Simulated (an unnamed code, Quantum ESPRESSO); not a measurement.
# GaN (P6_3mc): Raman and infrared activity

Aim: Raman and infrared lines of GaN (P6_3mc).

Method: DFT LDA, scalar-relativistic, plane waves, PseudoDojo norm-conserving pseudopotentials, in Quantum ESPRESSO 8.0 development, patched.

**Measured values to reproduce.**

For GaN, wurtzite (bulk w-GaN, literature), “Vacancy defect in bulk and at (10overline10) surface of GaN: A combined first-principles theoretical and experimental analysis” (2017, arxiv:1710.05670) quotes earlier work: lattice constant a (a, Expt. column of Table I) 3.189 Å; lattice constant c (c, Expt. column of Table I) 5.186 Å.

For GaN, wurtzite (literature value used as model input), “Temperature dependent photon emission spectra of free excitons in phonon field of GaN” (2005, arxiv:cond-mat/0501724) quotes earlier work: static dielectric constant (low-frequency dielectric constant, quoted measured value) 8.9 [literature value used as a model input; the paper later calls it measured; direction and …].

“Optical phonon modulation in semiconductors by surface acoustic waves” (2016, arxiv:1601.01883) reports for GaN, wurtzite, by Raman backscattering, 473 nm excitation ((0001) GaN substrate, no acoustic wave, 300 K): Raman mode (E2(high)) 570 cm⁻¹.

The database entry behind the starting cell differs from later determinations by our own check (about 0.3 % short, ideal inner coordinate), so it need not match the best structure at ambient conditions.

### Step 1. Starting point

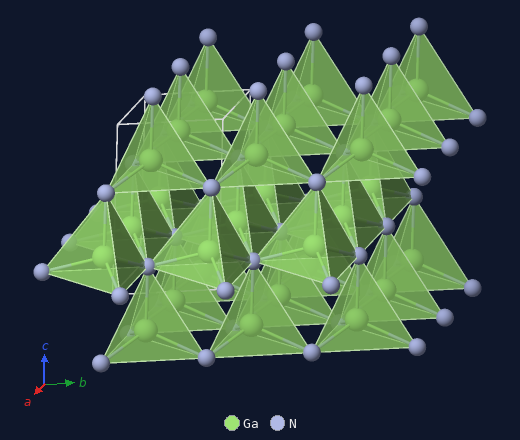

The starting structure, seen slightly off an axis (gallium green, nitrogen light blue). 3×3×1 cells are drawn. Some periodic images of atoms are drawn too.

Structure file:

```
CELL_PARAMETERS angstrom
3.18000 0.00000 0.00000
-1.59000 2.75396 0.00000
0.00000 0.00000 5.16600
ATOMIC_POSITIONS crystal
Ga 0.33333 0.66667 0.00000
Ga 0.66667 0.33333 0.50000
N 0.33333 0.66667 0.37500
N 0.66667 0.33333 0.87500
```

### Step 2. A first look

A cheap run with smearing and empty bands tells whether the crystal has a gap, which decides between fixed occupations and smearing later on.

Input file probe.in:

```
&CONTROL
  calculation = 'scf'
  prefix      = 'x'
  outdir      = './tmp'
  pseudo_dir  = './pseudo'
  tprnfor     = .true.
  tstress     = .true.
  verbosity   = 'high'
/
&SYSTEM
  ibrav       = 4
  celldm(1)   = 6.00932908
  celldm(3)   = 1.6245283
  nat         = 4
  ntyp        = 2
  ecutwfc     = 84.0
  occupations = 'smearing'
  smearing    = 'gaussian'
  degauss     = 0.01
/
&ELECTRONS
  conv_thr         = 1.0d-07
  mixing_beta      = 0.7
  electron_maxstep = 100
/
ATOMIC_SPECIES
 Ga     69.7230  Ga.upf
 N      14.0070  N.upf
ATOMIC_POSITIONS crystal
 Ga     0.333333330   0.666666670   0.000000000
 Ga     0.666666670   0.333333330   0.500000000
 N      0.333333330   0.666666670   0.375000000
 N      0.666666670   0.333333330   0.875000000
K_POINTS automatic
 6 6 4 0 0 0
```

On the command line:

```bash
$ OMP_NUM_THREADS=1 mpirun -n 16 pw.x -nk 16 -in probe.in > probe.out
```

The program printed:

```text
[banners, grids, parts of the stress and lines that vanish by symmetry left out]
Program PWSCF v.8.0dev
     bravais-lattice index     =            4
     lattice parameter (alat)  =       6.0093  a.u.
[...]
kinetic-energy cutoff     =      84.0000  Ry
     charge density cutoff     =     336.0000  Ry
     scf convergence threshold =      1.0E-07
[...]
Exchange-correlation= SLA-PW-NOGX-NOGC
                           (   1   4   0   0   0   0   0)
[...]
12 Sym. Ops. (no inversion) found ( 6 have fractional translation)
[...]
(     0          1          0      )
                  (     0          0          1      )
[...]
(  0.0000000  1.0000000  0.0000000 )
                  (  0.0000000  0.0000000  1.0000000 )
[...]
(     0         -1          0      )       (  0.0000000 )
[...]
(     0          0          1      )
[...]
( -0.8660254 -0.5000000  0.0000000 )
                  (  0.0000000  0.0000000  1.0000000 )
[...]
number of k points=    21  Gaussian smearing, width (Ry)=  0.0100
[...]
End of self-consistent calculation
[...]
the Fermi energy is    11.8623 ev
!    total energy              =    -347.09890277 Ry
[...]
convergence has been achieved in   8 iterations
[...]
atom    1 type  1   force =     0.00000000    0.00000000   -0.00490436
     atom    2 type  1   force =     0.00000000    0.00000000   -0.00490436
     atom    3 type  2   force =     0.00000000   -0.00000000    0.00490436
     atom    4 type  2   force =     0.00000000   -0.00000000    0.00490436
[...]
Total force =     0.009809     Total SCF correction =     0.000599
[...]
total   stress  (Ry/bohr**3)                   (kbar)     P=      -47.48
[...]
XML data file, charge density, pseudopotentials, collected wavefunctions

   JOB DONE.
```

The job ended after 3.4 s (16 MPI ranks of Arm Neoverse V2, shared host; 53 s of CPU time).

Numbers from this step:

```
volume per atom   : 11.31 Å³
pressure          : -4.748 GPa
gap on the k-mesh : 2.009 eV
```

A gap of 2.0 eV opens on this mesh, so the crystal is taken as an insulator; the start stands at -4.7 GPa.

### Step 3. Relaxing the cell and atoms

Frequencies change by per cents with a per cent of volume, so the structure is first brought to rest at this level of theory.

Input file relax.in:

```
&CONTROL
  calculation   = 'vc-relax'
  prefix        = 'x'
  outdir        = './tmp'
  pseudo_dir    = './pseudo'
  tprnfor       = .true.
  tstress       = .true.
  forc_conv_thr = 2.0d-05
  etot_conv_thr = 1.0d-07
  nstep         = 40
/
&SYSTEM
  ibrav       = 4
  celldm(1)   = 6.00932908
  celldm(3)   = 1.6245283
  nat         = 4
  ntyp        = 2
  ecutwfc     = 84.0
  occupations = 'fixed'
  nbnd        = 20
/
&ELECTRONS
  conv_thr         = 1.0d-11
  mixing_beta      = 0.7
  electron_maxstep = 100
/
&IONS
/
&CELL
  press_conv_thr = 0.2
/
ATOMIC_SPECIES
 Ga     69.7230  Ga.upf
 N      14.0070  N.upf
ATOMIC_POSITIONS crystal
 Ga     0.333333330   0.666666670   0.000000000
 Ga     0.666666670   0.333333330   0.500000000
 N      0.333333330   0.666666670   0.375000000
 N      0.666666670   0.333333330   0.875000000
K_POINTS automatic
 12 12 6 0 0 0
```

On the command line:

```bash
$ OMP_NUM_THREADS=1 mpirun -n 16 pw.x -nk 16 -in relax.in > relax.out
```

The program printed:

```text
[banners, grids, parts of the stress and lines that vanish by symmetry left out]
[banner, memory and clock lines left out]
Program PWSCF v.8.0dev

[...]
kinetic-energy cutoff     =      84.0000  Ry
     charge density cutoff     =     336.0000  Ry
     scf convergence threshold =      1.0E-11
[...]
energy convergence thresh.=      1.0E-07
     force convergence thresh. =      2.0E-05
     press convergence thresh. =      2.0E-01
     Exchange-correlation= SLA-PW-NOGX-NOGC
                           (   1   4   0   0   0   0   0)
[...]
12 Sym. Ops. (no inversion) found ( 6 have fractional translation)
[...]
number of k points=    76
[...]
End of self-consistent calculation
[...]
highest occupied, lowest unoccupied level (ev):    10.4341   12.4450
!    total energy              =    -347.09923176 Ry
[...]
convergence has been achieved in  17 iterations
[...]
atom    1 type  1   force =    -0.00000000   -0.00000000   -0.00487574
     atom    2 type  1   force =     0.00000000   -0.00000000   -0.00487574
     atom    3 type  2   force =     0.00000000    0.00000000    0.00487574
     atom    4 type  2   force =     0.00000000   -0.00000000    0.00487574
     Total force =     0.009751     Total SCF correction =     0.000001
[...]
total   stress  (Ry/bohr**3)                   (kbar)     P=      -47.53
[...]
number of bfgs steps    =   0
[...]
CELL_PARAMETERS (alat=  6.00932908)
[...]
ATOMIC_POSITIONS (crystal)
Ga               0.3333333300        0.6666666700       -0.0004994441
Ga               0.6666666700        0.3333333300        0.4995005559
N                0.3333333300        0.6666666700        0.3754994441
N                0.6666666700        0.3333333300        0.8754994441
[...]
New effective cutoffs (rho, wfc):  341.77   85.57
[...]
End of self-consistent calculation
[...]
highest occupied, lowest unoccupied level (ev):    10.8334   13.0096
!    total energy              =    -347.10058190 Ry
[...]
convergence has been achieved in  10 iterations
[...]
atom    1 type  1   force =     0.00000000    0.00000000   -0.00097654
     atom    2 type  1   force =    -0.00000000    0.00000000   -0.00097654
     atom    3 type  2   force =    -0.00000000    0.00000000    0.00097654
     atom    4 type  2   force =     0.00000000    0.00000000    0.00097654
     Total force =     0.001953     Total SCF correction =     0.000001
[...]
total   stress  (Ry/bohr**3)                   (kbar)     P=       -0.82
[...]
number of bfgs steps    =   1
[...]
CELL_PARAMETERS (alat=  6.00932908)
[...]
ATOMIC_POSITIONS (crystal)
[...]
New effective cutoffs (rho, wfc):  341.94   85.62
[...]
End of self-consistent calculation
[...]
highest occupied, lowest unoccupied level (ev):    10.8404   13.0202
!    total energy              =    -347.10058517 Ry
[...]
convergence has been achieved in   6 iterations
[...]
atom    1 type  1   force =    -0.00000000    0.00000000   -0.00029305
     atom    2 type  1   force =     0.00000000    0.00000000   -0.00029305
     atom    3 type  2   force =     0.00000000    0.00000000    0.00029305
     atom    4 type  2   force =    -0.00000000    0.00000000    0.00029305
     Total force =     0.000586     Total SCF correction =     0.000001
[...]
total   stress  (Ry/bohr**3)                   (kbar)     P=        0.14
[...]
number of bfgs steps    =   2
[...]
CELL_PARAMETERS (alat=  6.00932908)
[...]
ATOMIC_POSITIONS (crystal)
[...]
New effective cutoffs (rho, wfc):  341.91   85.61
[...]
End of self-consistent calculation
[...]
highest occupied, lowest unoccupied level (ev):    10.8393   13.0196
!    total energy              =    -347.10058560 Ry
[...]
convergence has been achieved in   5 iterations
[...]
atom    1 type  1   force =     0.00000000    0.00000000   -0.00012002
     atom    2 type  1   force =     0.00000000   -0.00000000   -0.00012002
[...]
Total force =     0.000240     Total SCF correction =     0.000000
[...]
total   stress  (Ry/bohr**3)                   (kbar)     P=        0.07
[...]
number of bfgs steps    =   3
[...]
CELL_PARAMETERS (alat=  6.00932908)
[...]
ATOMIC_POSITIONS (crystal)
[...]
New effective cutoffs (rho, wfc):  341.86   85.59
[...]
End of self-consistent calculation
[...]
highest occupied, lowest unoccupied level (ev):    10.8377   13.0192
!    total energy              =    -347.10058590 Ry
[...]
convergence has been achieved in   6 iterations
[...]
Total force =     0.000044     Total SCF correction =     0.000001
[...]
total   stress  (Ry/bohr**3)                   (kbar)     P=       -0.00
[...]
number of bfgs steps    =   4
[...]
CELL_PARAMETERS (alat=  6.00932908)
[...]
ATOMIC_POSITIONS (crystal)
[...]
New effective cutoffs (rho, wfc):  341.85   85.59
[...]
End of self-consistent calculation
[...]
highest occupied, lowest unoccupied level (ev):    10.8376   13.0193
!    total energy              =    -347.10058591 Ry
[...]
convergence has been achieved in   5 iterations
[...]
atom    1 type  1   force =    -0.00000000    0.00000000    0.00000999
     atom    2 type  1   force =    -0.00000000   -0.00000000    0.00000999
     atom    3 type  2   force =     0.00000000   -0.00000000   -0.00000999
     atom    4 type  2   force =    -0.00000000   -0.00000000   -0.00000999
     Total force =     0.000020     Total SCF correction =     0.000001
[...]
total   stress  (Ry/bohr**3)                   (kbar)     P=       -0.00
[...]
bfgs converged in   6 scf cycles and   5 bfgs steps
[...]
End of BFGS Geometry Optimization
     Final enthalpy           =    -347.1005859130 Ry
     File ./tmp/x.bfgs deleted, as requested
[...]
CELL_PARAMETERS (alat=  6.00932908)
[...]
ATOMIC_POSITIONS (crystal)
[...]
N                0.3333333300        0.6666666700        0.3756995315
N                0.6666666700        0.3333333300        0.8756995315
[...]
Final scf calculation at the relaxed structure.
[...]
kinetic-energy cutoff     =      84.0000  Ry
     charge density cutoff     =     336.0000  Ry
     scf convergence threshold =      1.1E-13
[...]
press convergence thresh. =      2.0E-01
     Exchange-correlation= SLA-PW-NOGX-NOGC
                           (   1   4   0   0   0   0   0)
[...]
12 Sym. Ops. (no inversion) found ( 6 have fractional translation)
[...]
number of k points=    76
[...]
End of self-consistent calculation
[...]
highest occupied, lowest unoccupied level (ev):    10.8376   13.0193
!    total energy              =    -347.10057892 Ry
[...]
convergence has been achieved in  18 iterations
[...]
atom    1 type  1   force =    -0.00000000   -0.00000000    0.00001007
     atom    2 type  1   force =    -0.00000000   -0.00000000    0.00001007
     atom    3 type  2   force =     0.00000000   -0.00000000   -0.00001007
     atom    4 type  2   force =    -0.00000000    0.00000000   -0.00001007
     Total force =     0.000020     Total SCF correction =     0.000000
[...]
total   stress  (Ry/bohr**3)                   (kbar)     P=       -0.05
[...]
XML data file, charge density, pseudopotentials, collected wavefunctions
```

Wall time 49 s (16 MPI ranks).

The steps of the relaxation:

```csv
step,energy less that of the first step (eV),largest force (eV/Å),pressure (GPa),volume (Å³)
1,0.0000,0.1254,-4.75,45.24
2,-0.0184,0.0251,-0.08,44.15
3,-0.0184,0.0075,0.01,44.13
4,-0.0184,0.0031,0.01,44.13
5,-0.0184,0.0006,0.00,44.14
6,-0.0184,0.0003,0.00,44.14
7,-0.0183,0.0003,-0.01,44.14
```

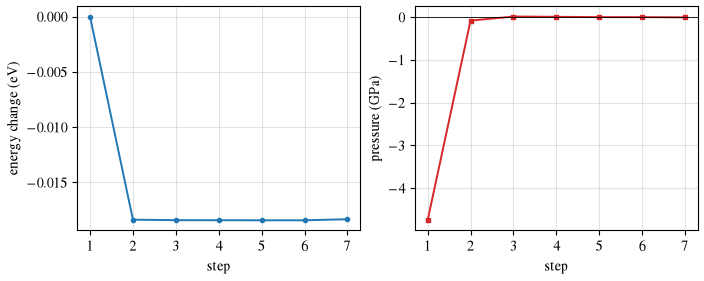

Energy and pressure along the relaxation.

```csv
"conventional cell, symmetrised",before,after,change
a (Å),3.180,3.150,-0.9 %
b (Å),3.180,3.150,-0.9 %
c (Å),5.166,5.136,-0.6 %
volume (Å³/atom),11.31,11.03,-2.4 %
```

The relaxed structure:

```
Ga N
1.0
     3.15015    0.00000    0.00000
    -1.57508    2.72811    0.00000
     0.00000    0.00000    5.13578
Ga N
2 2
Direct
  0.33333 0.66667 0.99930
  0.66667 0.33333 0.49930
  0.33333 0.66667 0.37570
  0.66667 0.33333 0.87570
```

The last row of the table of steps is pw.x's closing run on a basis chosen anew for the final cell, so its energy can jump.

Numbers from this step:

```
volume per atom   : 11.03 Å³
pressure          : -0.004667 GPa
gap on the k-mesh : 2.182 eV
```

The volume changes by -2.4 % from the cell with which this run began.

### Step 4. Ground state

The response is built on this ground state, so it is converged far tighter than an energy would need. With a gap, occupations are fixed, which also allows the response to an electric field.

Input file scf.in:

```
&CONTROL
  calculation = 'scf'
  prefix      = 'x'
  outdir      = './tmp'
  pseudo_dir  = './pseudo'
  tprnfor     = .true.
  tstress     = .true.
/
&SYSTEM
  ibrav       = 4
  celldm(1)   = 5.95292992
  celldm(3)   = 1.63032644
  nat         = 4
  ntyp        = 2
  ecutwfc     = 84.0
  occupations = 'fixed'
  nbnd        = 20
/
&ELECTRONS
  conv_thr         = 1.0d-12
  mixing_beta      = 0.7
  electron_maxstep = 100
/
ATOMIC_SPECIES
 Ga     69.7230  Ga.upf
 N      14.0070  N.upf
ATOMIC_POSITIONS crystal
 Ga     0.333333333   0.666666667  -0.000699532
 Ga     0.666666667   0.333333333   0.499300468
 N      0.333333333   0.666666667   0.375699532
 N      0.666666667   0.333333333   0.875699532
K_POINTS automatic
 12 12 6 0 0 0
```

On the command line:

```bash
$ OMP_NUM_THREADS=1 mpirun -n 16 pw.x -nk 16 -in scf.in > scf.out
```

The program printed:

```text
[banners, grids, parts of the stress and lines that vanish by symmetry left out]
[banner, memory and clock lines left out]
Program PWSCF v.8.0dev

[...]
kinetic-energy cutoff     =      84.0000  Ry
     charge density cutoff     =     336.0000  Ry
     scf convergence threshold =      1.0E-12
[...]
Exchange-correlation= SLA-PW-NOGX-NOGC
                           (   1   4   0   0   0   0   0)
[...]
12 Sym. Ops. (no inversion) found ( 6 have fractional translation)
[...]
number of k points=    76
[...]
End of self-consistent calculation
[...]
highest occupied, lowest unoccupied level (ev):    10.8376   13.0193
!    total energy              =    -347.10057891 Ry
[...]
convergence has been achieved in  15 iterations
[...]
atom    1 type  1   force =     0.00000000   -0.00000000    0.00000972
     atom    2 type  1   force =     0.00000000    0.00000000    0.00000972
     atom    3 type  2   force =    -0.00000000   -0.00000000   -0.00000972
     atom    4 type  2   force =     0.00000000    0.00000000   -0.00000972
     Total force =     0.000019     Total SCF correction =     0.000002
[...]
total   stress  (Ry/bohr**3)                   (kbar)     P=       -0.05
[...]
XML data file, charge density, pseudopotentials, collected wavefunctions
```

The job ended after 11 s (16 MPI ranks).

The cell stands at -0.0047 GPa, close enough for phonons.

(Part 1 of 4 ends here.)

[Host names and launcher messages were left out of these logs when they were recorded.]

[Logs are printed without paths, hosts, clocks, repeated set-up lines and the standing remarks that a program may print on its own settings, such as how far it seeks lower states.]

[Hosts, paths, dates, database ids (printed as entryN), source tags and the programs' standing remarks are cut or masked in the printed files.]
